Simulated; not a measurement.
# Molecular dynamics, with input and output: C8H6S (part 1 of 3)

System: C8H6S, SMILES c1ccc2sccc2c1.
Method: UKS BLYP/6-31G*.

The geometry comes from this level: PBE0-D4/def2-TZVP.

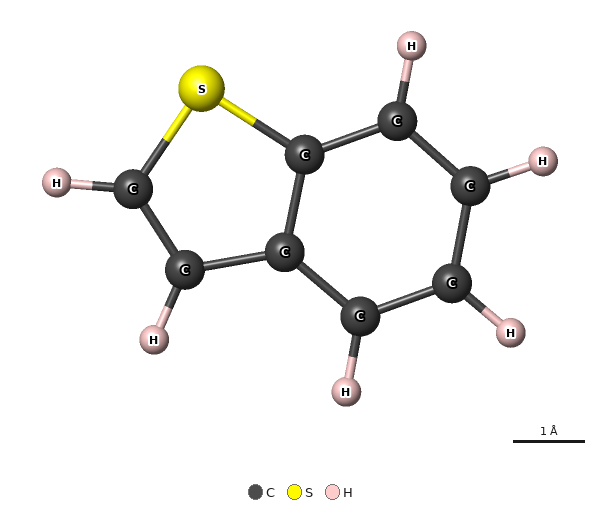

Figure 1. The input geometry (ball-and-stick view, seen on its broad side). Bond lengths as drawn: C–C 1.35 to 1.43 Å, C–H 1.08 Å and C–S 1.72 to 1.73 Å.

**The input**
```yaml
crystal:
  periodic: [false, false, false]
  atoms:
    - {symbol: C, position_ang: [-0.546888, -1.662224, 1.062678]}
    - {symbol: C, position_ang: [0.786793, -1.894720, 0.707094]}
    - {symbol: C, position_ang: [1.494652, -0.967753, -0.029569]}
    - {symbol: C, position_ang: [0.849389, 0.204971, -0.410635]}
    - {symbol: S, position_ang: [1.507733, 1.511643, -1.327686]}
    - {symbol: C, position_ang: [0.021622, 2.376783, -1.247581]}
    - {symbol: C, position_ang: [-0.940329, 1.719496, -0.560823]}
    - {symbol: C, position_ang: [-0.492627, 0.456689, -0.062113]}
    - {symbol: C, position_ang: [-1.185729, -0.501480, 0.685556]}
    - {symbol: H, position_ang: [-1.080944, -2.406422, 1.641857]}
    - {symbol: H, position_ang: [1.270567, -2.814623, 1.013993]}
    - {symbol: H, position_ang: [2.527093, -1.148634, -0.304371]}
    - {symbol: H, position_ang: [-0.053979, 3.342803, -1.724458]}
    - {symbol: H, position_ang: [-1.938293, 2.108693, -0.407052]}
    - {symbol: H, position_ang: [-2.219068, -0.325235, 0.963082]}
basis:
  gaussian: {orbitals: "6-31G*"}
magnetization: {spin_polarized: true, initial_magnetization: 0}
hamiltonian: {xc: {name: BLYP}}
md: {timestep: 0.5 fs, n_steps: 30, ensemble: nve, temperature: 300, initial_velocities: maxwell_boltzmann, seed: 643}
```

Command:
```bash
dft run in.yaml --threads 2 --pin off --events-out ev --progress --plain --max-ram 32768MiB --backend cpu
```

**The program's output**
```
Functional definition: BLYP
  name "BLYP"
  cite "Becke, Phys. Rev. A 38, 3098 (1988) doi:10.1103/PhysRevA.38.3098"
  cite "Lee, Yang & Parr, Phys. Rev. B 37, 785 (1988) doi:10.1103/PhysRevB.37.785"
  parameter beta = 0.0042
  parameter a = 0.04918
  parameter b = 0.132
  parameter c = 0.2533
  parameter d = 0.349
  exchange = b88_x(beta = beta)
  correlation = lyp_c(a = a, b = b, c = c, d = d)
1770 factors; their error is unknown
mean field evaluation 1: about -19208.3409 eV, gradient 5.5e1 eV
mean field evaluation 2: about -19173.4646 eV, gradient 9.7e1 eV
mean field evaluation 4: about -19223.3001 eV, gradient 1.7e1 eV
mean field evaluation 8: about -19224.7680 eV, gradient 1.6e-1 eV
mean field evaluation 16: about -19224.6036 eV, gradient 1.7e-3 eV
mean field -19224.60363177 eV, -706.4911525633 hartree, gradient 1.4e-5 eV, S^2 0.000000; 0 other end points of the search recorded, 0 dependent functions left out
the calculation of the forces begins
reference -19224.60398214 eV, -706.4911654392 hartree; 35, 35 occupied and 116, 116 virtual orbitals, 1770 factors
md step     0: t =     0.00 fs  T =   300.0 K  F+E_penalty+E_count = -19224.60363177 eV  E_kin = 0.504114 eV  conserved = -19224.09951778 eV  (37 SCF iters)
these checks for a lower state are left out or cut short: starts, cluster_reference, orbital_swaps, neighbouring_geometries, increment
1770 factors; their error is unknown
mean field -19224.58807553 eV, -706.4905808818 hartree, gradient 1.6e-5 eV, S^2 0.000000; 0 other end points of the search recorded, 0 dependent functions left out
the calculation of the forces begins
reference -19224.58842593 eV, -706.4905937590 hartree; 35, 35 occupied and 116, 116 virtual orbitals, 1770 factors
md step     1: t =     0.50 fs  T =   290.9 K  F+E_penalty+E_count = -19224.58807553 eV  E_kin = 0.488868 eV  conserved = -19224.09920802 eV  (37 SCF iters)
[... from here on the SCF iterations and repeated set-up lines of each step are left out, up to the last step ...]
md step     2: t =     1.00 fs  T =   274.9 K  F+E_penalty+E_count = -19224.56062292 eV  E_kin = 0.461969 eV  conserved = -19224.09865378 eV  (37 SCF iters)
md step     3: t =     1.50 fs  T =   257.0 K  F+E_penalty+E_count = -19224.52994294 eV  E_kin = 0.431877 eV  conserved = -19224.09806637 eV  (36 SCF iters)
md step     4: t =     2.00 fs  T =   242.4 K  F+E_penalty+E_count = -19224.50508831 eV  E_kin = 0.407370 eV  conserved = -19224.09771817 eV  (37 SCF iters)
md step     5: t =     2.50 fs  T =   234.2 K  F+E_penalty+E_count = -19224.49140342 eV  E_kin = 0.393628 eV  conserved = -19224.09777591 eV  (37 SCF iters)
md step     6: t =     3.00 fs  T =   232.0 K  F+E_penalty+E_count = -19224.48805840 eV  E_kin = 0.389879 eV  conserved = -19224.09817896 eV  (36 SCF iters)
md step     7: t =     3.50 fs  T =   232.2 K  F+E_penalty+E_count = -19224.48892987 eV  E_kin = 0.390245 eV  conserved = -19224.09868476 eV  (38 SCF iters)
md step     8: t =     4.00 fs  T =   230.4 K  F+E_penalty+E_count = -19224.48619433 eV  E_kin = 0.387158 eV  conserved = -19224.09903610 eV  (38 SCF iters)
md step     9: t =     4.50 fs  T =   223.2 K  F+E_penalty+E_count = -19224.47422583 eV  E_kin = 0.375125 eV  conserved = -19224.09910127 eV  (38 SCF iters)
md step    10: t =     5.00 fs  T =   210.0 K  F+E_penalty+E_count = -19224.45170213 eV  E_kin = 0.352801 eV  conserved = -19224.09890100 eV  (38 SCF iters)
md step    11: t =     5.50 fs  T =   192.2 K  F+E_penalty+E_count = -19224.42144105 eV  E_kin = 0.322896 eV  conserved = -19224.09854468 eV  (38 SCF iters)
md step    12: t =     6.00 fs  T =   173.0 K  F+E_penalty+E_count = -19224.38879748 eV  E_kin = 0.290637 eV  conserved = -19224.09816012 eV  (37 SCF iters)
md step    13: t =     6.50 fs  T =   155.8 K  F+E_penalty+E_count = -19224.35970036 eV  E_kin = 0.261853 eV  conserved = -19224.09784688 eV  (38 SCF iters)
md step    14: t =     7.00 fs  T =   143.7 K  F+E_penalty+E_count = -19224.33905210 eV  E_kin = 0.241387 eV  conserved = -19224.09766479 eV  (38 SCF iters)
md step    15: t =     7.50 fs  T =   138.1 K  F+E_penalty+E_count = -19224.32972951 eV  E_kin = 0.232091 eV  conserved = -19224.09763876 eV  (37 SCF iters)
md step    16: t =     8.00 fs  T =   139.5 K  F+E_penalty+E_count = -19224.33214728 eV  E_kin = 0.234381 eV  conserved = -19224.09776669 eV  (37 SCF iters)
md step    17: t =     8.50 fs  T =   146.5 K  F+E_penalty+E_count = -19224.34426977 eV  E_kin = 0.246243 eV  conserved = -19224.09802639 eV  (38 SCF iters)
md step    18: t =     9.00 fs  T =   156.9 K  F+E_penalty+E_count = -19224.36199355 eV  E_kin = 0.263621 eV  conserved = -19224.09837234 eV  (38 SCF iters)
md step    19: t =     9.50 fs  T =   167.3 K  F+E_penalty+E_count = -19224.37991843 eV  E_kin = 0.281187 eV  conserved = -19224.09873157 eV  (39 SCF iters)
md step    20: t =    10.00 fs  T =   174.7 K  F+E_penalty+E_count = -19224.39255000 eV  E_kin = 0.293545 eV  conserved = -19224.09900518 eV  (37 SCF iters)
md step    21: t =    10.50 fs  T =   176.6 K  F+E_penalty+E_count = -19224.39588195 eV  E_kin = 0.296798 eV  conserved = -19224.09908442 eV  (38 SCF iters)
md step    22: t =    11.00 fs  T =   172.7 K  F+E_penalty+E_count = -19224.38905093 eV  E_kin = 0.290155 eV  conserved = -19224.09889543 eV  (38 SCF iters)
md step    23: t =    11.50 fs  T =   164.8 K  F+E_penalty+E_count = -19224.37537064 eV  E_kin = 0.276910 eV  conserved = -19224.09846077 eV  (39 SCF iters)
md step    24: t =    12.00 fs  T =   157.0 K  F+E_penalty+E_count = -19224.36183721 eV  E_kin = 0.263898 eV  conserved = -19224.09793961 eV  (38 SCF iters)
md step    25: t =    12.50 fs  T =   154.1 K  F+E_penalty+E_count = -19224.35659302 eV  E_kin = 0.259008 eV  conserved = -19224.09758486 eV  (38 SCF iters)
md step    26: t =    13.00 fs  T =   159.2 K  F+E_penalty+E_count = -19224.36508346 eV  E_kin = 0.267481 eV  conserved = -19224.09760234 eV  (39 SCF iters)
md step    27: t =    13.50 fs  T =   172.0 K  F+E_penalty+E_count = -19224.38701423 eV  E_kin = 0.289013 eV  conserved = -19224.09800167 eV  (39 SCF iters)
md step    28: t =    14.00 fs  T =   189.0 K  F+E_penalty+E_count = -19224.41623007 eV  E_kin = 0.317649 eV  conserved = -19224.09858083 eV  (39 SCF iters)
md step    29: t =    14.50 fs  T =   205.1 K  F+E_penalty+E_count = -19224.44372380 eV  E_kin = 0.344657 eV  conserved = -19224.09906711 eV  (38 SCF iters)
these checks for a lower state are left out or cut short: starts, cluster_reference, orbital_swaps, neighbouring_geometries, increment
1770 factors; their error is unknown
mean field evaluation 256: about -19224.4618 eV, gradient 2.1e-5 eV
mean field -19224.46177617 eV, -706.4859394659 hartree, gradient 2.1e-5 eV, S^2 0.000000; 0 other end points of the search recorded, 0 dependent functions left out
the calculation of the forces begins
reference -19224.46213215 eV, -706.4859525479 hartree; 35, 35 occupied and 116, 116 virtual orbitals, 1770 factors
1770 factors; their error is unknown
mean field -19224.46177617 eV, -706.4859394659 hartree, gradient 2.1e-5 eV, S^2 0.000000; 1 other end points of the search recorded, 0 dependent functions left out
the calculation of the forces begins
reference -19224.46213215 eV, -706.4859525479 hartree; 35, 35 occupied and 116, 116 virtual orbitals, 1770 factors
md step    30: t =    15.00 fs  T =   215.7 K  F+E_penalty+E_count = -19224.46177617 eV  E_kin = 0.362499 eV  conserved = -19224.09927681 eV  (58 SCF iters)
```

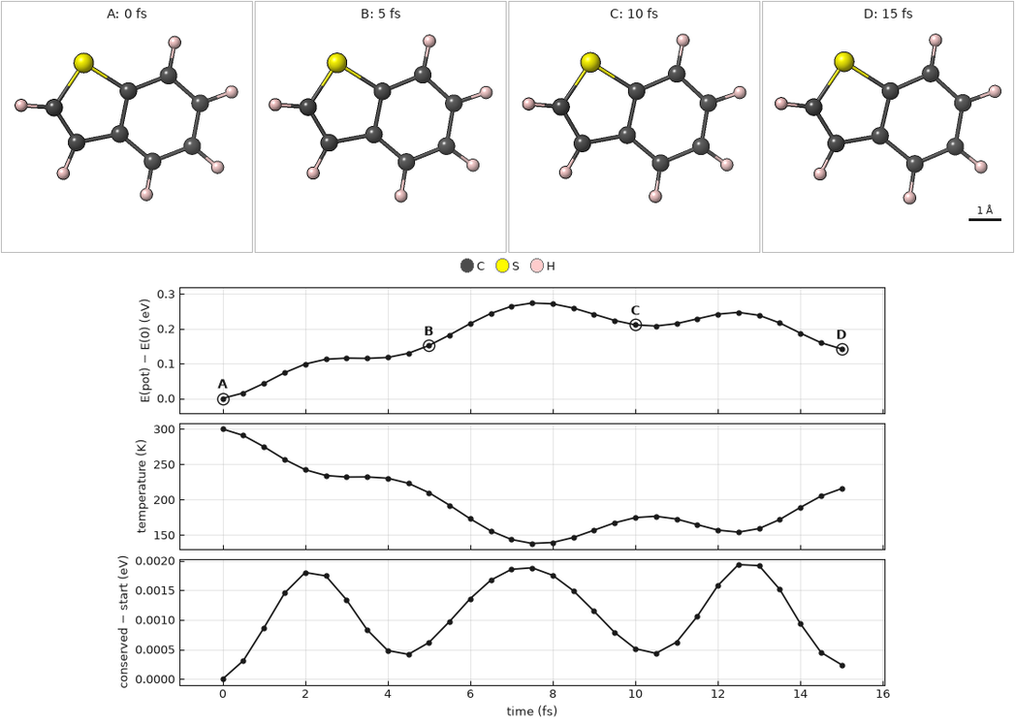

Figure 2. Frames of the molecular dynamics (ball-and-stick, seen at a tilt) above the curves, on which the letters mark them. The trajectory kept here has 31 frames over 15 fs. The temperature starts at 300 K, ranges from 138 to 300 K and averages 168 K over the second half. The potential energy ends 0.142 eV above its first value. The conserved quantity stays within 0.0019 eV. After an unweighted best fit of the last frame on the first, the root-mean-square displacement is 0.10 Å, and H14 has moved furthest (0.16 Å).

```
Total energy: -19224.46213215 eV, -706.4859525479 hartree
Atom 0 at    -0.553455    -1.714005     1.096271 Å, force     0.003066     0.554057    -0.352946 eV/Å
Atom 1 at     0.825744    -1.906386     0.765408 Å, force     0.021332    -0.462950    -0.449810 eV/Å
Atom 2 at     1.559832    -0.991550    -0.035896 Å, force    -1.834747    -0.070098     0.450266 eV/Å
Atom 3 at     0.838242     0.158755    -0.425549 Å, force    -0.641311     0.883071    -0.257089 eV/Å
Atom 4 at     1.539716     1.532460    -1.353703 Å, force    -0.083897    -0.359301     0.193959 eV/Å
Atom 5 at     0.037172     2.438955    -1.256402 Å, force    -0.483794    -0.412673     0.634257 eV/Å
Atom 6 at    -0.972424     1.781301    -0.556822 Å, force     0.350534     0.013054    -0.644356 eV/Å
Atom 7 at    -0.572241     0.453828    -0.090895 Å, force     0.840663    -0.739631     0.755295 eV/Å
Atom 8 at    -1.263167    -0.542891     0.718335 Å, force     0.984630     0.563418    -0.462398 eV/Å
Atom 9 at    -1.098434    -2.526772     1.595800 Å, force     0.180347     0.220966     0.188001 eV/Å
Atom 10 at     1.306057    -2.861209     1.056810 Å, force    -0.172944     0.378103    -0.045468 eV/Å
Atom 11 at     2.549850    -1.209848    -0.420630 Å, force     0.331942     0.054183     0.175257 eV/Å
Atom 12 at     0.040568     3.451095    -1.660929 Å, force    -0.213578    -0.055165    -0.078555 eV/Å
Atom 13 at    -1.989756     2.214425    -0.487160 Å, force     0.458147    -0.308322     0.221719 eV/Å
Atom 14 at    -2.281332    -0.332679     1.094435 Å, force     0.259610    -0.258711    -0.328133 eV/Å
Dipole moment:    -0.117646     0.003388     0.027732 e Å
```

**Trajectory as extended XYZ (Å, eV, eV/Å), 31 frames, from step=0 to step=30**
```
15
Properties=species:S:1:pos:R:3:forces:R:3 step=0 time_fs=0.0 energy=-19224.60363 temperature=300.0
C    -0.5469   -1.6622    1.0627   -0.1928  -0.4756   0.3170
C     0.7868   -1.8947    0.7071    0.1462  -0.5523   0.2359
C     1.4947   -0.9678   -0.0296    0.5484   0.0022  -0.1973
C     0.8494    0.2050   -0.4106    0.1788  -0.2887   0.0867
S     1.5077    1.5116   -1.3277    1.4172   0.3286  -0.6779
C     0.0216    2.3768   -1.2476   -0.1635   0.8219  -0.3705
C    -0.9403    1.7195   -0.5608   -0.6369  -0.0196   0.2382
C    -0.4926    0.4567   -0.0621   -0.3865   0.1753   0.0466
C    -1.1857   -0.5015    0.6856   -0.5342   0.1429   0.1165
H    -1.0809   -2.4064    1.6419   -0.1812  -0.2521   0.1963
H     1.2706   -2.8146    1.0140    0.1615  -0.3119   0.1050
H     2.5271   -1.1486   -0.3044    0.3465  -0.0607  -0.0922
H    -0.0540    3.3428   -1.7245   -0.0291   0.3105  -0.1516
H    -1.9383    2.1087   -0.4071   -0.3308   0.1152   0.0582
H    -2.2191   -0.3252    0.9631   -0.3436   0.0643   0.0893
15
Properties=species:S:1:pos:R:3:forces:R:3 step=1 time_fs=0.5 energy=-19224.58808 temperature=290.9
C    -0.5465   -1.6630    1.0641   -0.0941  -0.3383   0.1629
C     0.7875   -1.8924    0.7084    0.1663  -0.6646   0.2713
C     1.4984   -0.9691   -0.0289   -0.0928   0.1860  -0.1040
C     0.8480    0.2040   -0.4108    0.2545  -0.3492   0.0780
S     1.5073    1.5127   -1.3282    1.4523   0.2406  -0.6434
C     0.0235    2.3756   -1.2476   -0.1494   0.6828  -0.2698
C    -0.9404    1.7245   -0.5614   -0.7148  -0.2366   0.3253
C    -0.4947    0.4531   -0.0627   -0.3964   0.4337  -0.0359
C    -1.1876   -0.5029    0.6852   -0.4826   0.0841   0.1855
H    -1.0746   -2.4159    1.6272   -0.2985  -0.3442   0.3325
H     1.2692   -2.8154    1.0171    0.1391  -0.2520   0.0739
H     2.5109   -1.1578   -0.3106    0.9047  -0.1251  -0.2256
H    -0.0473    3.3388   -1.7134   -0.0541   0.5651  -0.2928
H    -1.9418    2.1171   -0.4184   -0.2312   0.0660   0.0738
H    -2.2147   -0.3196    0.9758   -0.4030   0.0519   0.0682
15
Properties=species:S:1:pos:R:3:forces:R:3 step=2 time_fs=1.0 energy=-19224.56062 temperature=274.9
C    -0.5462   -1.6639    1.0656   -0.0198  -0.2293   0.0375
C     0.7883   -1.8901    0.7097    0.1946  -0.7877   0.3100
C     1.5021   -0.9704   -0.0283   -0.6892   0.3620  -0.0069
C     0.8467    0.2029   -0.4108    0.3263  -0.4014   0.0665
S     1.5070    1.5137   -1.3288    1.4829   0.1535  -0.6081
C     0.0254    2.3746   -1.2476   -0.1443   0.5726  -0.1849
C    -0.9406    1.7295   -0.5618   -0.8045  -0.4300   0.4024
C    -0.4968    0.4496   -0.0632   -0.3999   0.6776  -0.1129
C    -1.1896   -0.5043    0.6848   -0.4623   0.0298   0.2631
H    -1.0689   -2.4262    1.6133   -0.3900  -0.4052   0.4384
H     1.2681   -2.8167    1.0205    0.1085  -0.1759   0.0371
H     2.4968   -1.1673   -0.3174    1.4136  -0.1906  -0.3573
H    -0.0408    3.3362   -1.7030   -0.0744   0.7810  -0.4113
H    -1.9459    2.1258   -0.4295   -0.1152   0.0101   0.0887
H    -2.2112   -0.3139    0.9887   -0.4263   0.0335   0.0378
15
Properties=species:S:1:pos:R:3:forces:R:3 step=3 time_fs=1.5 energy=-19224.52994 temperature=257.0
C    -0.5458   -1.6649    1.0671    0.0212  -0.1633  -0.0512
C     0.7891   -1.8881    0.7111    0.2272  -0.9150   0.3499
C     1.5057   -0.9717   -0.0277   -1.1614   0.5126   0.0700
C     0.8455    0.2017   -0.4109    0.3917  -0.4425   0.0515
S     1.5068    1.5148   -1.3294    1.5090   0.0677  -0.5722
C     0.0273    2.3737   -1.2477   -0.1501   0.5182  -0.1275
C    -0.9409    1.7344   -0.5622   -0.8952  -0.6013   0.4670
C    -0.4990    0.4462   -0.0638   -0.3974   0.9032  -0.1829
C    -1.1916   -0.5056    0.6845   -0.4735  -0.0166   0.3484
H    -1.0641   -2.4375    1.6004   -0.4470  -0.4213   0.5064
H     1.2673   -2.8185    1.0239    0.0736  -0.0907  -0.0025
H     2.4861   -1.1772   -0.3251    1.7968  -0.2408  -0.4633
H    -0.0344    3.3355   -1.6936   -0.0886   0.9301  -0.4948
H    -1.9502    2.1344   -0.4405    0.0066  -0.0486   0.1043
H    -2.2088   -0.3082    1.0017   -0.4130   0.0084  -0.0031
```

Run time: the run behind this (15 atoms in its input) took 3.4 min (wall time) on 2 threads of AMD EPYC 7R13. The host was shared, so the time is rough. The program was a development build.
